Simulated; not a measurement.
**GeSe+ (doublet): PBE, r2SCAN, PBE0, B3LYP, wB97M-V, B2PLYP, RPA-PBE over vertical gaps between states, cc-pVTZ**

Aim: run GeSe+ (doublet) with these functionals over vertical gaps between states, and hold them against the top wave-function level at the same points.

Program: an electronic-structure code, Gaussian basis. Level of theory: cc-pVTZ, all electrons in the functionals, frozen cores in the correlation of double hybrids and RPA. These are calculated values, not measurements.

Plan: PBE, r2SCAN, PBE0, B3LYP, wB97M-V, B2PLYP, RPA-PBE, at charge 1, doublet; charge 1, quartet.

8 further runs of the same task are left out: 4 that didn't finish, 4 set aside as unsound or not needed.

## 1. What is computed

The geometry is a PBE0/def2-TZVP stationary point (not a proven minimum). No spin-orbit coupling is included. The filled d shell of Ge, Se may be among the frozen orbitals whatever the setting's name suggests; the logs give the count.

2 atoms, charge 1, spin multiplicity 2.

Atoms are counted from 1 here; the program's logs count them from 0.

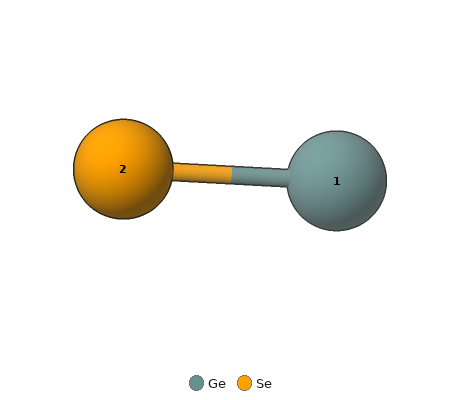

The structure; germanium teal, selenium orange; atoms are numbered from 1 in the order of the file.

No dispersion term is added; wB97M-V holds VV10 nonlocal correlation. B3LYP takes the VWN-RPA correlation.

The geometry shown and the zero of energy belong to the point charge 1, doublet. The yardstick, RCCSD(T), and other wave-function levels (R restricted, U unrestricted, valence and pair active spaces) come from earlier runs.

## 2. PBE, charge 1, doublet

The input, in.yaml:

```yaml
crystal:
  periodic: [false, false, false]
  atoms:
    - {symbol: Ge, position_ang: [0.000000, 0.000000, 0.000000]}
    - {symbol: Se, position_ang: [0.000000, 0.000000, 2.293000]}
basis:
  gaussian: {orbitals: cc-pVTZ}
total_charge: 1
magnetization: {spin_polarized: true, initial_magnetization: 1}
hamiltonian: {xc: {name: PBE}}
output: {orbitals: {seedname: orbitals}}
```

Started as:

```bash
dft run in.yaml --threads 1 --pin off --events-out ev --progress --plain --max-ram 2393MiB
```

The log of the run:

```text
Functional definition: PBE
  name "PBE"
  cite "Perdew, Burke & Ernzerhof, Phys. Rev. Lett. 77, 3865 (1996) doi:10.1103/PhysRevLett.77.3865"
  parent pbe
  parameter kappa = 0.804
  parameter beta = 0.06672455060314922
  exchange = pbe_x(kappa = kappa, mu = beta*pi^2/3)
  correlation = pbe_c(beta = beta)
737 factors; their error is unknown
mean field evaluation 1: about -121834.9175 eV, gradient 3.2e1 eV
mean field evaluation 2: about -121742.7015 eV, gradient 1.0e2 eV
mean field evaluation 4: about -121842.9132 eV, gradient 7.0e0 eV
mean field evaluation 8: about -121843.3034 eV, gradient 2.9e-2 eV
mean field evaluation 16: about -121843.2890 eV, gradient 4.6e-5 eV
mean field evaluation 32: about -121842.3780 eV, gradient 7.0e0 eV
mean field evaluation 64: about -121843.2890 eV, gradient 3.0e-6 eV
mean field -121843.28895291 eV, -4477.6582806720 hartree, gradient 3.0e-6 eV, S^2 0.754821; 6 other end points of the search recorded, 0 dependent functions left out
reference -121843.28898225 eV, -4477.6582817501 hartree; 33, 32 occupied and 53, 54 virtual orbitals, 737 factors
Total energy: -121843.28898225 eV, -4477.6582817501 hartree
```

Wall time 20 s (1 thread of AMD EPYC, shared host).

From the report: ⟨S²⟩ of the determinant 0.755 (pure doublet: 0.75).

## 3. PBE, charge 1, quartet

in.yaml: that of step 2 with these lines changed.

```diff
@@ -8,3 +8,3 @@
 total_charge: 1
-magnetization: {spin_polarized: true, initial_magnetization: 1}
+magnetization: {spin_polarized: true, initial_magnetization: 3}
 hamiltonian: {xc: {name: PBE}}
```

Same command.

The log of the run (excerpt; [...] marks lines left out):

```text
Functional definition: PBE
  name "PBE"
  cite "Perdew, Burke & Ernzerhof, Phys. Rev. Lett. 77, 3865 (1996) doi:10.1103/PhysRevLett.77.3865"
  parent pbe
[...]
737 factors; their error is unknown
[...]
mean field -121840.54727563 eV, -4477.5575258903 hartree, gradient 2.1e-6 eV, S^2 3.754608; 12 other end points of the search recorded, 0 dependent functions left out
reference -121840.54730747 eV, -4477.5575270602 hartree; 34, 31 occupied and 52, 55 virtual orbitals, 737 factors
Total energy: -121840.54730747 eV, -4477.5575270602 hartree
```

Run time: 50 s. Hardware: 1 thread of AMD EPYC, shared host.

From the report: ⟨S²⟩ of the determinant 3.755 (pure quartet: 3.75).

From charge 1, doublet: +63.2 kcal/mol.

## 4. r2SCAN, charge 1, doublet

The input, in.yaml:

```yaml
crystal:
  periodic: [false, false, false]
  atoms:
    - {symbol: Ge, position_ang: [0.000000, 0.000000, 0.000000]}
    - {symbol: Se, position_ang: [0.000000, 0.000000, 2.293000]}
basis:
  gaussian: {orbitals: cc-pVTZ}
total_charge: 1
magnetization: {spin_polarized: true, initial_magnetization: 1}
hamiltonian: {xc: {name: r2SCAN}}
output: {forces: true}
```

Same command.

The log of the run (excerpt; [...] marks lines left out):

```text
Functional definition: r2SCAN
  name "r2SCAN"
  cite "Furness, Kaplan, Ning, Perdew & Sun, J. Phys. Chem. Lett. 11, 8208 (2020) doi:10.1021/acs.jpclett.0c02405"
  cite "Furness, Kaplan, Ning, Perdew & Sun, J. Phys. Chem. Lett. 11, 9248 (2020) doi:10.1021/acs.jpclett.0c03077"
  parent r2scan
[...]
737 factors; their error is unknown
[...]
mean field -121860.75912565 eV, -4478.3002976784 hartree, gradient 2.7e-6 eV, S^2 0.759680; 6 other end points of the search recorded, 0 dependent functions left out
[...]
reference -121860.75913727 eV, -4478.3002981053 hartree; 33, 32 occupied and 53, 54 virtual orbitals, 737 factors
Total energy: -121860.75913727 eV, -4478.3002981053 hartree
Atom 0 at     0.000000     0.000000     0.000000 Å, force    -0.000000     0.000000    -0.056810 eV/Å
Atom 1 at     0.000000     0.000000     2.293000 Å, force    -0.000000     0.000000     0.056810 eV/Å
Dipole moment:    -0.000000     0.000000    -0.453404 e Å
```

Wall time 50 s (1 thread of AMD EPYC, shared host).

From the report: ⟨S²⟩ of the determinant 0.760 (pure doublet: 0.75).

## 5. r2SCAN, charge 1, quartet

in.yaml: that of step 4 with these lines changed.

```diff
@@ -8,4 +8,3 @@
 total_charge: 1
-magnetization: {spin_polarized: true, initial_magnetization: 1}
+magnetization: {spin_polarized: true, initial_magnetization: 3}
 hamiltonian: {xc: {name: r2SCAN}}
-output: {forces: true}
```

The command is unchanged.

The log of the run (excerpt; [...] marks lines left out):

```text
Functional definition: r2SCAN
  name "r2SCAN"
  cite "Furness, Kaplan, Ning, Perdew & Sun, J. Phys. Chem. Lett. 11, 8208 (2020) doi:10.1021/acs.jpclett.0c02405"
  cite "Furness, Kaplan, Ning, Perdew & Sun, J. Phys. Chem. Lett. 11, 9248 (2020) doi:10.1021/acs.jpclett.0c03077"
  parent r2scan
[...]
737 factors; their error is unknown
[...]
mean field -121858.16865358 eV, -4478.2050995857 hartree, gradient 5.2e-6 eV, S^2 3.761553; 11 other end points of the search recorded, 0 dependent functions left out
reference -121858.16866585 eV, -4478.2051000365 hartree; 34, 31 occupied and 52, 55 virtual orbitals, 737 factors
Total energy: -121858.16866585 eV, -4478.2051000365 hartree
```

Wall time 1.7 min (1 thread of AMD EPYC, shared host).

From the report: ⟨S²⟩ of the determinant 3.762 (pure quartet: 3.75).

From charge 1, doublet: +59.7 kcal/mol.

## 6. PBE0, charge 1, doublet

in.yaml: that of step 5 with these lines changed.

```diff
@@ -8,3 +8,4 @@
 total_charge: 1
-magnetization: {spin_polarized: true, initial_magnetization: 3}
-hamiltonian: {xc: {name: r2SCAN}}
+magnetization: {spin_polarized: true, initial_magnetization: 1}
+hamiltonian: {xc: {name: PBE0}}
+output: {forces: true, orbitals: {seedname: orbitals}}
```

The command is unchanged.

The log of the run (excerpt; [...] marks lines left out):

```text
Functional definition: PBE0
  name "PBE0"
  cite "Adamo & Barone, J. Chem. Phys. 110, 6158 (1999) doi:10.1063/1.478522"
  cite "Perdew, Burke & Ernzerhof, Phys. Rev. Lett. 77, 3865 (1996) doi:10.1103/PhysRevLett.77.3865"
  parent pbe
[...]
570 factors; integrals over basis functions are off by at most 8.8e-4 eV
[...]
mean field -121846.62736052 eV, -4477.7809648887 hartree, gradient 1.2e-5 eV, S^2 0.756712; 5 other end points of the search recorded, 0 dependent functions left out
[...]
reference -121846.62738257 eV, -4477.7809656990 hartree; 33, 32 occupied and 53, 54 virtual orbitals, 570 factors
Total energy: -121846.62738257 eV, -4477.7809656990 hartree
Atom 0 at     0.000000     0.000000     0.000000 Å, force     0.000000    -0.000000    -0.022090 eV/Å
Atom 1 at     0.000000     0.000000     2.293000 Å, force    -0.000000    -0.000000     0.022090 eV/Å
Dipole moment:     0.000000     0.000000    -0.495643 e Å
```

Wall time 37 s (1 thread of AMD EPYC, shared host).

From the report: ⟨S²⟩ of the determinant 0.757 (pure doublet: 0.75).

## 7. PBE0, charge 1, quartet

in.yaml: that of step 6 with these lines changed.

```diff
@@ -8,4 +8,4 @@
 total_charge: 1
-magnetization: {spin_polarized: true, initial_magnetization: 1}
+magnetization: {spin_polarized: true, initial_magnetization: 3}
 hamiltonian: {xc: {name: PBE0}}
-output: {forces: true, orbitals: {seedname: orbitals}}
+output: {orbitals: {seedname: orbitals}}
```

Same command.

The log of the run (excerpt; [...] marks lines left out):

```text
Functional definition: PBE0
  name "PBE0"
  cite "Adamo & Barone, J. Chem. Phys. 110, 6158 (1999) doi:10.1063/1.478522"
  cite "Perdew, Burke & Ernzerhof, Phys. Rev. Lett. 77, 3865 (1996) doi:10.1103/PhysRevLett.77.3865"
  parent pbe
[...]
570 factors; integrals over basis functions are off by at most 8.8e-4 eV
[...]
mean field -121844.02181831 eV, -4477.6852129786 hartree, gradient 2.3e-6 eV, S^2 3.758563; 8 other end points of the search recorded, 0 dependent functions left out
reference -121844.02184236 eV, -4477.6852138624 hartree; 34, 31 occupied and 52, 55 virtual orbitals, 570 factors
Total energy: -121844.02184236 eV, -4477.6852138624 hartree
```

It took 57 s on 1 thread of AMD EPYC, shared host.

From the report: ⟨S²⟩ of the determinant 3.759 (pure quartet: 3.75).

From charge 1, doublet: +60.1 kcal/mol.

The fields below are evaluated on a grid from the run's orbitals.

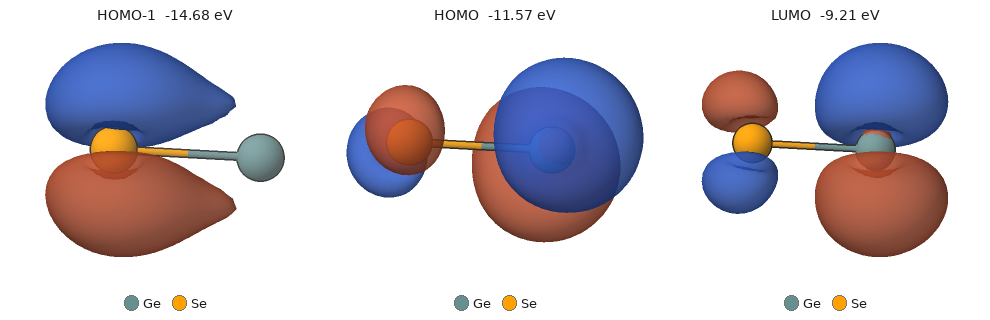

PBE0/cc-pVTZ orbitals (alpha spin) near the gap, drawn at the value that encloses 70 % of each; the two colours are the two signs.

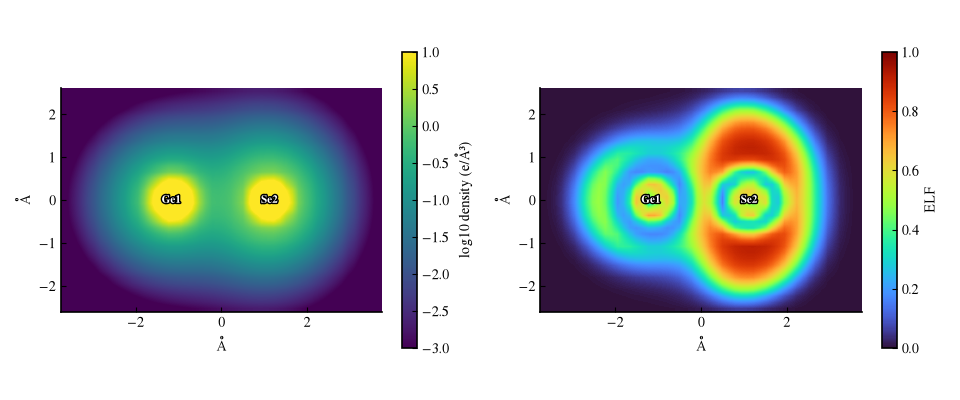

Density (left) and ELF (right) in a plane through or near 2 of the atoms.

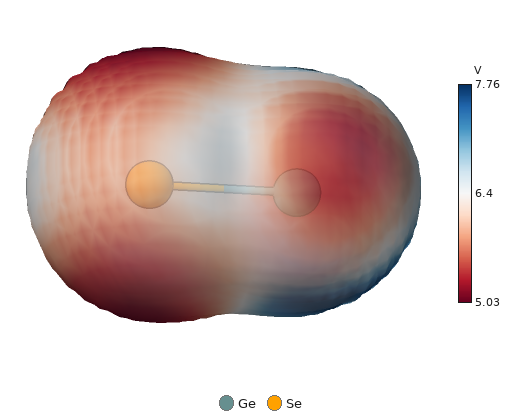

The potential that a unit positive charge feels on the 0.002 e/bohr³ surface, from 5.03 V near Se2 to 7.76 V near Ge1.

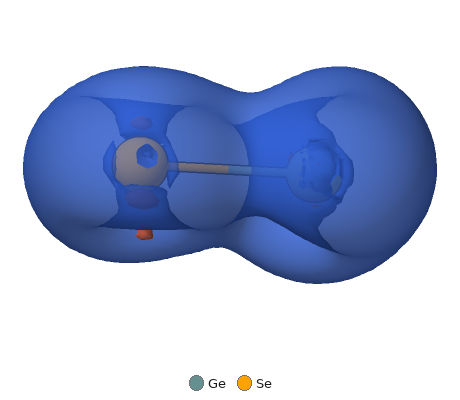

Spin density at ±0.03 e/Å³ (alpha excess blue, beta excess red).

## 8. B3LYP, charge 1, doublet

The input, in.yaml:

```yaml
crystal:
  periodic: [false, false, false]
  atoms:
    - {symbol: Ge, position_ang: [0.000000, 0.000000, 0.000000]}
    - {symbol: Se, position_ang: [0.000000, 0.000000, 2.293000]}
basis:
  gaussian: {orbitals: cc-pVTZ}
total_charge: 1
magnetization: {spin_polarized: true, initial_magnetization: 1}
hamiltonian: {xc: {name: B3LYP}}
```

The command is unchanged.

The log of the run (excerpt; [...] marks lines left out):

```text
Functional definition: B3LYP
  name "B3LYP"
  cite "Stephens, Devlin, Chabalowski & Frisch, J. Phys. Chem. 98, 11623 (1994) doi:10.1021/j100096a001"
  cite "Becke, Phys. Rev. A 38, 3098 (1988) doi:10.1103/PhysRevA.38.3098"
  cite "Lee, Yang & Parr, Phys. Rev. B 37, 785 (1988) doi:10.1103/PhysRevB.37.785"
  cite "Vosko, Wilk & Nusair, Can. J. Phys. 58, 1200 (1980) doi:10.1139/p80-159"
[...]
570 factors; integrals over basis functions are off by at most 8.8e-4 eV
[...]
mean field -121863.80167266 eV, -4478.4121092186 hartree, gradient 1.4e-5 eV, S^2 0.754665; 6 other end points of the search recorded, 0 dependent functions left out
reference -121863.80185694 eV, -4478.4121159910 hartree; 33, 32 occupied and 53, 54 virtual orbitals, 570 factors
Total energy: -121863.80185694 eV, -4478.4121159910 hartree
```

Wall time 38 s (1 thread of AMD EPYC, shared host).

From the report: ⟨S²⟩ of the determinant 0.755 (pure doublet: 0.75).

(Part 1 of 2 ends here.)
